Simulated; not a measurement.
# Cd(NH2)2 (CdN₂H₄): single points with varied inputs

Aim: run Cd(NH2)2 (CdN₂H₄) under a spread of inputs, and see what each costs and gives.

Computed with an electronic-structure code, Gaussian basis. Level: the settings change from run to run.

2 further runs of the same task are left out: 1 that didn't finish, 1 set aside as unsound or not needed. Runs told in other sessions of the task aren't counted.

### 1 The relaxed structure

The geometry comes from an earlier relaxation with r2SCAN-D4 in a triple-zeta def2 set; it is a stationary point, not always the lowest conformer. Cd takes a core potential in def2 sets; no spin-orbit term is included.

7 atoms, charge 0, spin multiplicity 1.

Atoms are counted from 1 here; the program's logs count them from 0.

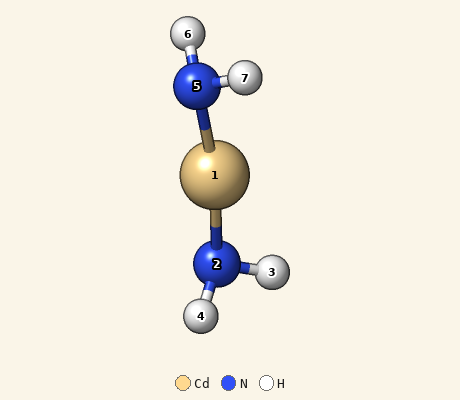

The geometry (cadmium orange, nitrogen blue, hydrogen white); atoms are numbered from 1 in the order of the file.

### 2 LC-wPBE/def2-mTZVPP

This run has atoms shaken by 0.08 Å, density fitting with def2-universal-jkfit.

File in.yaml:

```yaml
crystal:
  periodic: [false, false, false]
  atoms:
    - {symbol: Cd, position_ang: [0.055584, 0.015316, -0.041753]}
    - {symbol: N, position_ang: [0.316230, 0.101258, 1.947285]}
    - {symbol: H, position_ang: [-0.063560, 0.798378, 2.452187]}
    - {symbol: H, position_ang: [-0.058599, -0.643198, 2.432373]}
    - {symbol: N, position_ang: [0.000127, -0.284049, -1.890901]}
    - {symbol: H, position_ang: [1.007564, 0.000449, -2.397134]}
    - {symbol: H, position_ang: [-0.781577, 0.092127, -2.430681]}
basis:
  gaussian: {orbitals: def2-mTZVPP, fitting: {mean_field: def2-universal-jkfit}}
hamiltonian: {xc: {name: LC-wPBE}}
scf: {omitted_lower_state_checks: [starts]}
output: {forces: true}
```

Run with:

```
$ dft run in.yaml --threads 4 --pin off --events-out ev --progress --plain --max-ram 3916MiB
```

Log:

```text
Functional definition: LC-wPBE
  name "LC-wPBE"
  cite "Vydrov & Scuseria, J. Chem. Phys. 125, 234109 (2006) doi:10.1063/1.2409292"
  cite "Heyd & Scuseria, J. Chem. Phys. 120, 7274 (2004) doi:10.1063/1.1668634"
  cite "Ernzerhof & Perdew, J. Chem. Phys. 109, 3313 (1998) doi:10.1063/1.476928"
  cite "Perdew, Burke & Ernzerhof, Phys. Rev. Lett. 77, 3865 (1996) doi:10.1103/PhysRevLett.77.3865"
  parent pbe
  parameter omega = 0.4/bohr
  exchange = pbe_x_sr(omega) + exact_x_lr(omega)
  correlation = pbe_c
these checks for a lower state are left out or cut short: starts
481 factors; integrals over basis functions are off by at most 5.2e-1 eV
481 factors; integrals over basis functions are off by at most 3.7e-5 eV
mean field evaluation 1: about -7601.3304 eV, gradient 6.6e1 eV
mean field evaluation 2: about -7600.6838 eV, gradient 6.8e1 eV
mean field evaluation 4: about -7609.2765 eV, gradient 1.5e0 eV
mean field evaluation 8: about -7609.2795 eV, gradient 5.2e-2 eV
mean field -7609.27947722 eV, -279.6358630331 hartree, gradient 4.7e-5 eV, S^2 0.000000; 0 other end points of the search recorded, 0 dependent functions left out
the calculation of the forces begins
reference -7609.27947723 eV, -279.6358630333 hartree; 19, 19 occupied and 82, 82 virtual orbitals, 481 factors
Total energy: -7609.27947723 eV, -279.6358630333 hartree
Atom 0 at     0.055584     0.015316    -0.041753 Å, force     0.123110     0.411614     3.301668 eV/Å
Atom 1 at     0.316230     0.101258     1.947285 Å, force     1.916302    -1.148341    -2.806772 eV/Å
Atom 2 at    -0.063560     0.798378     2.452187 Å, force    -1.330391     3.726199     1.643873 eV/Å
Atom 3 at    -0.058599    -0.643198     2.432373 Å, force    -0.643389    -2.597474     0.893428 eV/Å
Atom 4 at     0.000127    -0.284049    -1.890901 Å, force     3.330406     0.647328    -4.672813 eV/Å
Atom 5 at     1.007564     0.000449    -2.397134 Å, force    -4.073896    -0.964308     1.600451 eV/Å
Atom 6 at    -0.781577     0.092127    -2.430681 Å, force     0.677858    -0.075018     0.040165 eV/Å
Dipole moment:    -0.213443     0.192236    -0.125002 e Å
Checks for a lower state left out: starts
```

Wall time 0.96 s (4 threads of Arm Neoverse V1, shared host).

Largest force 5.775 eV/Å, dipole 1.50 D.

### 3 CAM-B3LYP/def2-mTZVPP

Options: multiplicity 3, a point charge of -1.00 e beside it.

File in.yaml:

```yaml
crystal:
  periodic: [false, false, false]
  atoms:
    - {symbol: Cd, position_ang: [0.053801, -0.054564, -0.000117]}
    - {symbol: N, position_ang: [0.296285, 0.001274, 1.993920]}
    - {symbol: H, position_ang: [-0.090292, 0.849666, 2.397214]}
    - {symbol: H, position_ang: [-0.180939, -0.769303, 2.453526]}
    - {symbol: N, position_ang: [-0.006802, -0.297721, -1.993971]}
    - {symbol: H, position_ang: [0.774209, 0.162448, -2.453383]}
    - {symbol: H, position_ang: [-0.846252, 0.108200, -2.397189]}
basis:
  gaussian: {orbitals: def2-mTZVPP, point_charges: [{charge: -1.00, position_ang: [4.107, -0.422, -0.016]}]}
magnetization: {spin_polarized: true, initial_magnetization: 2}
hamiltonian: {xc: {name: CAM-B3LYP}}
output: {forces: true}
```

Launched as before.

Log:

```text
Functional definition: CAM-B3LYP
  name "CAM-B3LYP"
  cite "Yanai, Tew & Handy, Chem. Phys. Lett. 393, 51 (2004) doi:10.1016/j.cplett.2004.06.011"
  cite "Iikura, Tsuneda, Yanai & Hirao, J. Chem. Phys. 115, 3540 (2001) doi:10.1063/1.1383587"
  cite "Becke, Phys. Rev. A 38, 3098 (1988) doi:10.1103/PhysRevA.38.3098"
  cite "Lee, Yang & Parr, Phys. Rev. B 37, 785 (1988) doi:10.1103/PhysRevB.37.785"
  cite "Vosko, Wilk & Nusair, Can. J. Phys. 58, 1200 (1980) doi:10.1139/p80-159"
  parameter alpha = 0.19
  parameter beta = 0.46
  parameter omega = 0.33/bohr
  parameter ac = 0.81
  # Exact exchange under (alpha + beta erf(omega r))/r, Becke's under what is left of 1/r.
  exchange = (1 - alpha - beta)*b88_x + beta*b88_x_sr(omega) + alpha*exact_x + beta*exact_x_lr(omega)
  correlation = (1 - ac)*vwn5_c + ac*lyp_c
1005 factors; integrals over basis functions are off by at most 8.2e-4 eV
274 factors; integrals over basis functions are off by at most 1.8e-5 eV
mean field evaluation 1: about -7595.8930 eV, gradient 4.7e1 eV
mean field evaluation 2: about -7570.1290 eV, gradient 7.8e1 eV
mean field evaluation 4: about -7604.5719 eV, gradient 5.6e0 eV
mean field evaluation 8: about -7604.9770 eV, gradient 6.8e-1 eV
mean field evaluation 16: about -7605.0071 eV, gradient 3.3e-2 eV
mean field evaluation 32: about -7605.0071 eV, gradient 2.0e-5 eV
mean field -7605.00714049 eV, -279.4788575541 hartree, gradient 1.6e-6 eV, S^2 2.010227; 4 other end points of the search recorded, 0 dependent functions left out
the calculation of the forces begins
reference -7605.00725886 eV, -279.4788619040 hartree; 20, 18 occupied and 81, 83 virtual orbitals, 1005 factors
Total energy: -7605.00725886 eV, -279.4788619040 hartree
Atom 0 at     0.053801    -0.054564    -0.000117 Å, force    -0.388444     0.125451    -1.717597 eV/Å
Atom 1 at     0.296285     0.001274     1.993920 Å, force     0.140755     0.036235     2.423554 eV/Å
Atom 2 at    -0.090292     0.849666     2.397214 Å, force     0.251474     0.486983     0.485957 eV/Å
Atom 3 at    -0.180939    -0.769303     2.453526 Å, force     0.047496    -0.458387     0.532137 eV/Å
Atom 4 at    -0.006802    -0.297721    -1.993971 Å, force     0.114745    -0.200346    -1.752981 eV/Å
Atom 5 at     0.774209     0.162448    -2.453383 Å, force     0.129246     0.006065    -0.071582 eV/Å
Atom 6 at    -0.846252     0.108200    -2.397189 Å, force    -0.044411    -0.041883     0.058576 eV/Å
Dipole moment:     0.726430     0.088038     0.610612 e Å
```

Run time: 6.5 s. Hardware: 4 threads of Arm Neoverse V1, shared host.

Largest force 2.428 eV/Å, dipole 4.58 D, ⟨S²⟩ 2.010.

### 4 B97M-V/def2-SVP

Set apart from the defaults: multiplicity 3.

Changes to in.yaml since step 3:

```diff
@@ -11,5 +11,5 @@
 basis:
-  gaussian: {orbitals: def2-mTZVPP, point_charges: [{charge: -1.00, position_ang: [4.107, -0.422, -0.016]}]}
+  gaussian: {orbitals: def2-SVP}
 magnetization: {spin_polarized: true, initial_magnetization: 2}
-hamiltonian: {xc: {name: CAM-B3LYP}}
-output: {forces: true}
+hamiltonian: {xc: {name: B97M-V}}
+scf: {omitted_lower_state_checks: [starts]}
```

Same command.

Log:

```text
Functional definition: B97M-V
  name "B97M-V"
  cite "Mardirossian & Head-Gordon, J. Chem. Phys. 142, 074111 (2015) doi:10.1063/1.4907719"
  cite "Becke, J. Chem. Phys. 107, 8554 (1997) doi:10.1063/1.475007"
  cite "Vydrov & Van Voorhis, J. Chem. Phys. 133, 244103 (2010) doi:10.1063/1.3521275"
  # Of w^i u^j: cxij and so on, Table III.
  parameter cx00 = 1.000
  parameter cx01 = 1.308
  parameter cx02 = 1.901
  parameter cx10 = 0.416
  parameter cx11 = 3.070
  parameter css00 = 1.000
  parameter css02 = -1.855
  parameter css10 = -5.668
  parameter css32 = -20.497
  parameter css42 = -20.364
  parameter cos00 = 1.000
  parameter cos01 = 1.573
  parameter cos03 = -6.298
  parameter cos10 = 2.535
  parameter cos32 = -6.427
  parameter b = 6.0
  parameter c = 0.01
  gx(w, u) = cx00 + cx01*u + cx02*u^2 + (cx10 + cx11*u)*w
  gss(w, u) = css00 + css02*u^2 + css10*w + (css32*w^3 + css42*w^4)*u^2
  gos(w, u) = cos00 + cos01*u + cos03*u^3 + cos10*w + cos32*w^3*u^2
  exchange = spin_sum(e_x_unif_s*gx(b97_w, b97_u_x))
  correlation = spin_sum(e_c_pw_mod_same_spin*gss(b97_w, b97_u_same))
      + integral(e_c_pw_mod_opposite_spin*gos(b97_w_opposite, b97_u_opposite)) + vv10(b, c)
these checks for a lower state are left out or cut short: starts
884 factors; their error is unknown
mean field evaluation 1: about -7585.5964 eV, gradient 5.8e1 eV
mean field evaluation 2: about -7517.5075 eV, gradient 1.1e2 eV
mean field evaluation 4: about -7601.5206 eV, gradient 9.1e0 eV
mean field evaluation 8: about -7601.8839 eV, gradient 6.3e-1 eV
mean field evaluation 16: about -7601.8534 eV, gradient 7.2e-4 eV
mean field -7601.85338921 eV, -279.3629593321 hartree, gradient 4.9e-5 eV, S^2 2.008843; 0 other end points of the search recorded, 0 dependent functions left out
reference -7601.85345851 eV, -279.3629618788 hartree; 20, 18 occupied and 59, 61 virtual orbitals, 884 factors
Total energy: -7601.85345851 eV, -279.3629618788 hartree
Checks for a lower state left out: starts
```

It took 4.9 s on 4 threads of Arm Neoverse V1, shared host.

⟨S²⟩ 2.009.

### 5 The runs in one table

```tsv
level	charge	multiplicity	geometry	functions	energy (eV)	time
LC-wPBE/def2-mTZVPP	0	1	shaken	101	-7609.279	0.96 s
CAM-B3LYP/def2-mTZVPP	0	3	relaxed, point charge	101	-7605.007	6.5 s
B97M-V/def2-SVP	0	3	relaxed	79	-7601.853	4.9 s
```

### 6 What came out

| quantity | value |
| --- | --- |
| runs | 3 |
| quickest | LC-wPBE/def2-mTZVPP, 0.96 s |
| slowest | CAM-B3LYP/def2-mTZVPP, 6.5 s |

The runs differ in state or geometry as well as level, so their energies can't be set against each other. Run time spans a factor of 7, from LC-wPBE/def2-mTZVPP to CAM-B3LYP/def2-mTZVPP. The jobs differ in tasks and options as well as level.
